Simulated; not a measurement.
# Ge₂H₃ (quartet): one geometry, many settings

What do other methods and options give for Ge₂H₃ (quartet) at this geometry, and how long do they take?

Method: the settings change from run to run; program: unnamed code, Gaussian basis.

15 further runs of the same task are left out: 6 that didn't finish, 9 set aside as unsound or not needed.

### 1 What is computed

The geometry is a PBE0/def2-TZVP stationary point (not a proven minimum) of the parent state, kept for this charge and spin. No spin-orbit coupling is included. The filled d shell of Ge may be among the frozen orbitals whatever the setting's name suggests; the logs give the count.

5 atoms, charge 0, spin multiplicity 4.

Atoms are counted from 1 here; the program's logs count them from 0.

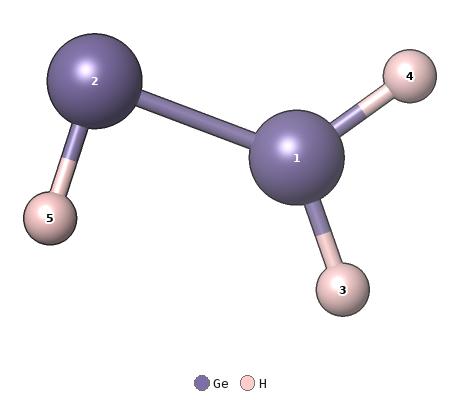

The geometry (germanium purple, hydrogen pink); atoms are numbered from 1 in the order of the file.

### 2 CCSD on UHF/cc-pVDZ

in.yaml

```yaml
crystal:
  periodic: [false, false, false]
  atoms:
    - {symbol: Ge, position_ang: [0.000000, 0.013184, 1.181237]}
    - {symbol: Ge, position_ang: [0.000000, -0.034339, -1.223364]}
    - {symbol: H, position_ang: [0.000000, 1.219299, 2.151804]}
    - {symbol: H, position_ang: [0.000000, -1.255242, 2.068613]}
    - {symbol: H, position_ang: [0.000000, 1.560523, -1.184463]}
basis:
  gaussian: {orbitals: cc-pVDZ}
magnetization: {spin_polarized: true, initial_magnetization: 3}
correlation: {method: ccsd, electrons: outside_noble_gas}
scf: {lower_state_search: off}
output: {forces: true}
```

Command:

```console
> dft run in.yaml --threads 1 --pin off --events-out ev --progress --plain --max-ram 2393MiB
```

Output:

```text
Functional definition: HF
  name "HF"
  cite "Fock, Z. Phys. 61, 126 (1930) doi:10.1007/BF01340294"
  parent pbe
  exchange = exact_x
  correlation = 0
these checks for a lower state are left out or cut short: starts, cluster_reference, orbital_swaps, neighbouring_geometries, increment
785 factors; integrals over basis functions are off by at most 1.2e-3 eV
mean field evaluation 1: about -112988.6413 eV, gradient 8.4e0 eV
mean field evaluation 2: about -112988.6466 eV, gradient 8.4e0 eV
mean field evaluation 4: about -112989.7345 eV, gradient 1.2e0 eV
mean field evaluation 8: about -112989.7803 eV, gradient 2.2e-3 eV
mean field -112989.78045746 eV, -4152.2978445876 hartree, gradient 6.9e-6 eV, S^2 3.776381; 0 other end points of the search recorded, 0 dependent functions left out
28 core orbitals not correlated: weight in the atoms' cores, before any rotation towards them, 0.999 or more for the frozen orbitals, at most 0.000 for the correlated occupied ones
reference -112989.78045746 eV, -4152.2978445876 hartree; 7, 4 occupied and 34, 37 virtual orbitals, 785 factors
second order -3.87405579 eV of doubles, -0.00000000 eV of singles
cycle   1  -4.59454530 eV  change   -7.2e-1 eV  update   7.2e-2
cycle   2  -4.88297639 eV  change   -2.9e-1 eV  update   3.0e-2
cycle   3  -4.90474512 eV  change   -2.2e-2 eV  update   1.0e-2
cycle   4  -4.90536507 eV  change   -6.2e-4 eV  update   4.0e-3
cycle   5  -4.90584374 eV  change   -4.8e-4 eV  update   1.8e-3
cycle   6  -4.90594202 eV  change   -9.8e-5 eV  update   6.4e-4
cycle   7  -4.90615311 eV  change   -2.1e-4 eV  update   2.9e-4
cycle   8  -4.90623640 eV  change   -8.3e-5 eV  update   1.5e-4
cycle   9  -4.90616582 eV  change    7.1e-5 eV  update   7.6e-5
cycle  10  -4.90617803 eV  change   -1.2e-5 eV  update   4.5e-5
cycle  11  -4.90618298 eV  change   -5.0e-6 eV  update   2.7e-5
cycle  12  -4.90619230 eV  change   -9.3e-6 eV  update   1.6e-5
cycle  13  -4.90618193 eV  change    1.0e-5 eV  update   6.7e-6
cycle  14  -4.90617793 eV  change    4.0e-6 eV  update   2.6e-6
cycle  15  -4.90617803 eV  change   -9.4e-8 eV  update   1.0e-6
the calculation of the forces begins
Total energy: -112994.68663548 eV, -4152.4781433045 hartree
Atom 0 at     0.000000     0.013184     1.181237 Å, force    -0.000000    -1.133406     2.070112 eV/Å
Atom 1 at     0.000000    -0.034339    -1.223364 Å, force    -0.000000     1.249516    -0.172886 eV/Å
Atom 2 at     0.000000     1.219299     2.151804 Å, force     0.000000     0.246380    -0.603562 eV/Å
Atom 3 at     0.000000    -1.255242     2.068613 Å, force    -0.000000    -0.045889    -0.235916 eV/Å
Atom 4 at     0.000000     1.560523    -1.184463 Å, force    -0.000000    -0.316600    -1.057747 eV/Å
Dipole moment:    -0.000000    -0.044020    -0.189602 e Å
Checks for a lower state left out: starts, cluster_reference, orbital_swaps, neighbouring_geometries, increment
```

Run time: 7 s. Hardware: 1 thread of Arm Neoverse V2, shared host.

From the report: ⟨S²⟩ of the determinant 3.776 (pure quartet: 3.75); correlation -4.9062 eV; T1 0.017; largest double amplitude 0.04.

### 3 HF/cc-pVDZ

in.yaml: that of step 2 with these lines changed.

```diff
@@ -10,5 +10,5 @@
   gaussian: {orbitals: cc-pVDZ}
-magnetization: {spin_polarized: true, initial_magnetization: 3}
-correlation: {method: ccsd, electrons: outside_noble_gas}
+magnetization: {spin_polarized: false, initial_magnetization: 3}
+hamiltonian: {xc: hf}
 scf: {lower_state_search: off}
-output: {forces: true}
+output: {orbitals: {seedname: orbitals}}
```

Launched as before.

Output:

```text
Functional definition: HF
  name "HF"
  cite "Fock, Z. Phys. 61, 126 (1930) doi:10.1007/BF01340294"
  parent pbe
  exchange = exact_x
  correlation = 0
these checks for a lower state are left out or cut short: stability, starts, cluster_reference, orbital_swaps, neighbouring_geometries, increment
785 factors; integrals over basis functions are off by at most 1.2e-3 eV
mean field evaluation 1: about -112988.5739 eV, gradient 9.8e0 eV
mean field evaluation 2: about -112988.5784 eV, gradient 9.8e0 eV
mean field evaluation 4: about -112989.5652 eV, gradient 1.3e0 eV
mean field evaluation 8: about -112989.5984 eV, gradient 4.2e-3 eV
mean field -112989.59836719 eV, -4152.2911528936 hartree, gradient 5.7e-6 eV, S^2 3.750000; 0 other end points of the search recorded, 0 dependent functions left out
reference -112989.59836719 eV, -4152.2911528936 hartree; 35, 32 occupied and 34, 37 virtual orbitals, 785 factors
Total energy: -112989.59836719 eV, -4152.2911528936 hartree
Checks for a lower state left out: stability, starts, cluster_reference, orbital_swaps, neighbouring_geometries, increment
```

Run time: 1.1 s. Hardware: 1 thread of Arm Neoverse V2, shared host.

### 4 CCSD(T) on UHF/cc-pVDZ

in.yaml: that of step 3 with these lines changed.

```diff
@@ -10,5 +10,4 @@
   gaussian: {orbitals: cc-pVDZ}
-magnetization: {spin_polarized: false, initial_magnetization: 3}
-hamiltonian: {xc: hf}
-scf: {lower_state_search: off}
-output: {orbitals: {seedname: orbitals}}
+magnetization: {spin_polarized: true, initial_magnetization: 3}
+correlation: {method: ccsd_t, electrons: outside_noble_gas}
+accuracy: high
```

The command is unchanged.

Output:

```text
Functional definition: HF
  name "HF"
  cite "Fock, Z. Phys. 61, 126 (1930) doi:10.1007/BF01340294"
  parent pbe
  exchange = exact_x
  correlation = 0
1482 factors; integrals over basis functions are off by at most 4.4e-9 eV
mean field evaluation 1: about -112988.6330 eV, gradient 8.4e0 eV
mean field evaluation 2: about -112988.6460 eV, gradient 8.4e0 eV
mean field evaluation 4: about -112989.7348 eV, gradient 1.2e0 eV
mean field evaluation 8: about -112989.7804 eV, gradient 2.2e-3 eV
mean field evaluation 16: about -112988.6329 eV, gradient 8.4e0 eV
mean field evaluation 32: about -112987.6355 eV, gradient 5.3e-2 eV
mean field evaluation 64: about -112987.3171 eV, gradient 2.2e-4 eV
mean field evaluation 96: about -112987.3171 eV, gradient 6.1e-3 eV
mean field -112989.78062050 eV, -4152.2978505795 hartree, gradient 1.3e-8 eV, S^2 3.776381; 2 other end points of the search recorded, 0 dependent functions left out
determinant -112989.78062050 eV, -4152.2978505795 hartree, with singles and doubles -112994.68646539 eV, -4152.4781370537 hartree
determinant -112987.63563517 eV, -4152.2190238223 hartree, with singles and doubles -112992.79112095 eV, -4152.4084844303 hartree
determinant -112987.31709578 eV, -4152.2073177157 hartree, with singles and doubles -112992.49567342 eV, -4152.3976269337 hartree
28 core orbitals not correlated: weight in the atoms' cores, before any rotation towards them, 0.999 or more for the frozen orbitals, at most 0.000 for the correlated occupied ones
reference -112989.78062050 eV, -4152.2978505795 hartree; 7, 4 occupied and 34, 37 virtual orbitals, 1482 factors
second order -3.87408867 eV of doubles, -0.00000000 eV of singles
cycle   1  -4.90594149 eV  change   -9.7e-5 eV  update   6.4e-4
cycle   2  -4.90610236 eV  change   -1.6e-4 eV  update   4.4e-4
cycle   3  -4.90609746 eV  change    4.9e-6 eV  update   1.8e-4
cycle   4  -4.90609740 eV  change    6.9e-8 eV  update   1.0e-4
cycle   5  -4.90618203 eV  change   -8.5e-5 eV  update   4.8e-5
cycle   6  -4.90621883 eV  change   -3.7e-5 eV  update   3.1e-5
cycle   7  -4.90618587 eV  change    3.3e-5 eV  update   1.8e-5
cycle   8  -4.90617360 eV  change    1.2e-5 eV  update   5.8e-6
cycle   9  -4.90617592 eV  change   -2.3e-6 eV  update   2.9e-6
cycle  10  -4.90617926 eV  change   -3.3e-6 eV  update   1.2e-6
cycle  11  -4.90617978 eV  change   -5.2e-7 eV  update   4.2e-7
cycle  12  -4.90617966 eV  change    1.2e-7 eV  update   1.4e-7
cycle  13  -4.90617960 eV  change    6.1e-8 eV  update   5.7e-8
cycle  14  -4.90617960 eV  change   -2.5e-9 eV  update   3.2e-8
cycle  15  -4.90617962 eV  change   -2.0e-8 eV  update   2.3e-8
cycle  16  -4.90617960 eV  change    1.6e-8 eV  update   6.4e-8
cycle  17  -4.90617960 eV  change    5.0e-9 eV  update   2.2e-8
cycle  18  -4.90617960 eV  change    1.9e-9 eV  update   8.0e-9
cycle  19  -4.90617959 eV  change    3.5e-9 eV  update   3.5e-9
cycle  20  -4.90617959 eV  change    1.2e-9 eV  update   1.4e-9
cycle  21  -4.90617959 eV  change   2.6e-10 eV  update  6.6e-10
perturbative correction -0.13364480 eV, -0.0049113559 hartree
Total energy: -112994.82044490 eV, -4152.4830607097 hartree
```

Run time: 12 s. Hardware: 1 thread of Arm Neoverse V2, shared host; peak memory 0.26 GiB.

From the report: ⟨S²⟩ of the determinant 3.776 (pure quartet: 3.75); correlation -5.0398 eV; T1 0.017; largest double amplitude 0.04.

### 5 MP2 on ROHF/cc-pVDZ

in.yaml: that of step 4 with these lines changed.

```diff
@@ -9,5 +9,5 @@
 basis:
-  gaussian: {orbitals: cc-pVDZ}
-magnetization: {spin_polarized: true, initial_magnetization: 3}
-correlation: {method: ccsd_t, electrons: outside_noble_gas}
-accuracy: high
+  gaussian: {orbitals: cc-pVDZ, fitting: {mean_field: def2-universal-jkfit}}
+magnetization: {spin_polarized: false, initial_magnetization: 3}
+correlation: {method: mp2, electrons: outside_noble_gas}
+scf: {lower_state_search: off}
```

Launched as before.

Output:

```text
Functional definition: HF
  name "HF"
  cite "Fock, Z. Phys. 61, 126 (1930) doi:10.1007/BF01340294"
  parent pbe
  exchange = exact_x
  correlation = 0
these checks for a lower state are left out or cut short: stability, starts, cluster_reference, orbital_swaps, neighbouring_geometries, increment
586 factors; integrals over basis functions are off by at most 4.2e-1 eV
mean field evaluation 1: about -112988.5765 eV, gradient 9.8e0 eV
mean field evaluation 2: about -112989.4465 eV, gradient 3.2e0 eV
mean field evaluation 4: about -112989.5880 eV, gradient 4.4e-1 eV
mean field evaluation 8: about -112989.5958 eV, gradient 2.1e-6 eV
mean field -112989.59584873 eV, -4152.2910603419 hartree, gradient 2.1e-6 eV, S^2 3.750000; 0 other end points of the search recorded, 0 dependent functions left out
28 core orbitals not correlated: weight in the atoms' cores, before any rotation towards them, 0.999 or more for the frozen orbitals, at most 0.000 for the correlated occupied ones
reference -112989.59584873 eV, -4152.2910603419 hartree; 7, 4 occupied and 34, 37 virtual orbitals, 586 factors
second order -3.95045879 eV of doubles, -0.09256915 eV of singles
Total energy: -112993.63887666 eV, -4152.4396388781 hartree
Checks for a lower state left out: stability, starts, cluster_reference, orbital_swaps, neighbouring_geometries, increment
```

Run time: 0.66 s. Hardware: 1 thread of Arm Neoverse V2, shared host.

### 6 HF/def2-SVP

in.yaml: that of step 5 with these lines changed.

```diff
@@ -9,5 +9,5 @@
 basis:
-  gaussian: {orbitals: cc-pVDZ, fitting: {mean_field: def2-universal-jkfit}}
+  gaussian: {orbitals: def2-SVP}
 magnetization: {spin_polarized: false, initial_magnetization: 3}
-correlation: {method: mp2, electrons: outside_noble_gas}
-scf: {lower_state_search: off}
+hamiltonian: {xc: hf, pseudopotentials: {relativity: scalar}}
+output: {forces: true, orbitals: {seedname: orbitals}}
```

The command is unchanged.

Output:

```text
Functional definition: HF
  name "HF"
  cite "Fock, Z. Phys. 61, 126 (1930) doi:10.1007/BF01340294"
  parent pbe
  exchange = exact_x
  correlation = 0
779 factors; integrals over basis functions are off by at most 1.5e-3 eV
mean field evaluation 1: about -113908.3684 eV, gradient 1.0e1 eV
mean field evaluation 2: about -113908.3814 eV, gradient 1.0e1 eV
mean field evaluation 4: about -113909.3237 eV, gradient 2.2e0 eV
mean field evaluation 8: about -113909.3634 eV, gradient 2.5e-1 eV
mean field evaluation 16: about -113901.6991 eV, gradient 8.9e0 eV
mean field evaluation 32: about -113903.0796 eV, gradient 3.2e0 eV
mean field -113909.36595931 eV, -4186.0919884633 hartree, gradient 2.8e-5 eV, S^2 3.750000; 2 other end points of the search recorded, 0 dependent functions left out
the calculation of the forces begins
reference -113909.36595931 eV, -4186.0919884633 hartree; 35, 32 occupied and 44, 47 virtual orbitals, 779 factors
Total energy: -113909.36595931 eV, -4186.0919884633 hartree
Relativity: scalar
Atom 0 at     0.000000     0.013184     1.181237 Å, force    -0.000000    -1.263090     2.157951 eV/Å
Atom 1 at     0.000000    -0.034339    -1.223364 Å, force    -0.000000     1.818515     0.402509 eV/Å
Atom 2 at     0.000000     1.219299     2.151804 Å, force     0.000000    -0.036362    -0.909806 eV/Å
Atom 3 at     0.000000    -1.255242     2.068613 Å, force    -0.000000     0.218374    -0.426464 eV/Å
Atom 4 at     0.000000     1.560523    -1.184463 Å, force     0.000000    -0.737437    -1.224190 eV/Å
Dipole moment:     0.000000    -0.062410    -0.258997 e Å
```

Run time: 4 s. Hardware: 1 thread of Arm Neoverse V2, shared host.

### 7 BCCD on UHF/STO-3G

in.yaml: that of step 6 with these lines changed.

```diff
@@ -9,5 +9,5 @@
 basis:
-  gaussian: {orbitals: def2-SVP}
-magnetization: {spin_polarized: false, initial_magnetization: 3}
-hamiltonian: {xc: hf, pseudopotentials: {relativity: scalar}}
-output: {forces: true, orbitals: {seedname: orbitals}}
+  gaussian: {orbitals: STO-3G, fitting: {mean_field: def2-universal-jkfit}}
+magnetization: {spin_polarized: true, initial_magnetization: 3}
+correlation: {method: bccd, electrons: valence}
+scf: {lower_state_search: off}
```

Launched as before.

Output:

```text
Functional definition: HF
  name "HF"
  cite "Fock, Z. Phys. 61, 126 (1930) doi:10.1007/BF01340294"
  parent pbe
  exchange = exact_x
  correlation = 0
these checks for a lower state are left out or cut short: stability, starts, cluster_reference, orbital_swaps, neighbouring_geometries, increment
586 factors; integrals over basis functions are off by at most 1.6e-2 eV
mean field evaluation 1: about -111704.6187 eV, gradient 5.9e0 eV
mean field evaluation 2: about -111705.2279 eV, gradient 2.8e0 eV
mean field evaluation 4: about -111705.4481 eV, gradient 5.0e-1 eV
mean field evaluation 8: about -111705.4582 eV, gradient 1.0e-6 eV
mean field -111705.45824592 eV, -4105.0998738586 hartree, gradient 1.0e-6 eV, S^2 3.770455; 0 other end points of the search recorded, 0 dependent functions left out
18 core orbitals not correlated: weight in the atoms' cores, before any rotation towards them, 1.000 or more for the frozen orbitals, at most 0.000 for the correlated occupied ones
reference -111705.45824592 eV, -4105.0998738586 hartree; 17, 14 occupied and 4, 7 virtual orbitals, 586 factors
second order -1.26876943 eV of doubles, -0.00000000 eV of singles
cycle   1  -1.70114012 eV  change   -4.3e-1 eV  update   6.5e-2
cycle   2  -1.98384454 eV  change   -2.8e-1 eV  update   3.1e-2
cycle   3  -2.00474951 eV  change   -2.1e-2 eV  update   1.1e-2
cycle   4  -2.01281418 eV  change   -8.1e-3 eV  update   6.3e-3
cycle   5  -2.01584133 eV  change   -3.0e-3 eV  update   2.3e-3
cycle   6  -2.01688829 eV  change   -1.0e-3 eV  update   1.4e-3
cycle   7  -2.01675449 eV  change    1.3e-4 eV  update   7.7e-4
cycle   8  -2.01679498 eV  change   -4.0e-5 eV  update   4.5e-4
cycle   9  -2.01692099 eV  change   -1.3e-4 eV  update   2.2e-4
cycle  10  -2.01683734 eV  change    8.4e-5 eV  update   1.2e-4
cycle  11  -2.01682816 eV  change    9.2e-6 eV  update   6.4e-5
cycle  12  -2.01680933 eV  change    1.9e-5 eV  update   2.9e-5
Total energy: -111707.47505525 eV, -4105.1739902343 hartree
Checks for a lower state left out: stability, starts, cluster_reference, orbital_swaps, neighbouring_geometries, increment
```

It took 0.78 s on 1 thread of Arm Neoverse V2, shared host.

From the report: ⟨S²⟩ of the determinant 3.770 (pure quartet: 3.75); correlation -2.0168 eV; largest double amplitude 0.06.

### 8 MP2 on ROHF/STO-3G

in.yaml: that of step 7 with these lines changed.

```diff
@@ -9,5 +9,5 @@
 basis:
-  gaussian: {orbitals: STO-3G, fitting: {mean_field: def2-universal-jkfit}}
-magnetization: {spin_polarized: true, initial_magnetization: 3}
-correlation: {method: bccd, electrons: valence}
-scf: {lower_state_search: off}
+  gaussian: {orbitals: STO-3G}
+magnetization: {spin_polarized: false, initial_magnetization: 3}
+correlation: {method: mp2, electrons: valence}
+accuracy: high
```

Same command.

Output:

```text
Functional definition: HF
  name "HF"
  cite "Fock, Z. Phys. 61, 126 (1930) doi:10.1007/BF01340294"
  parent pbe
  exchange = exact_x
  correlation = 0
529 factors; integrals over basis functions are off by at most 1.3e-8 eV
mean field evaluation 1: about -111704.6356 eV, gradient 6.8e0 eV
mean field evaluation 2: about -111704.6709 eV, gradient 6.8e0 eV
mean field evaluation 4: about -111705.3238 eV, gradient 4.7e-1 eV
mean field evaluation 8: about -111705.3283 eV, gradient 3.1e-7 eV
mean field -111705.32825124 eV, -4105.0950966419 hartree, gradient 1.5e-8 eV, S^2 3.750000; 0 other end points of the search recorded, 0 dependent functions left out
mean field evaluation 16: about -111705.3876 eV, gradient 1.1e0 eV
18 core orbitals not correlated: weight in the atoms' cores, before any rotation towards them, 1.000 or more for the frozen orbitals, at most 0.000 for the correlated occupied ones
reference -111705.32825124 eV, -4105.0950966419 hartree; 17, 14 occupied and 4, 7 virtual orbitals, 529 factors
second order -1.29684738 eV of doubles, -0.04378189 eV of singles
Total energy: -111706.66888051 eV, -4105.1443638589 hartree
```

It took 0.69 s on 1 thread of Arm Neoverse V2, shared host.

(Continued in part 2 of 2.)
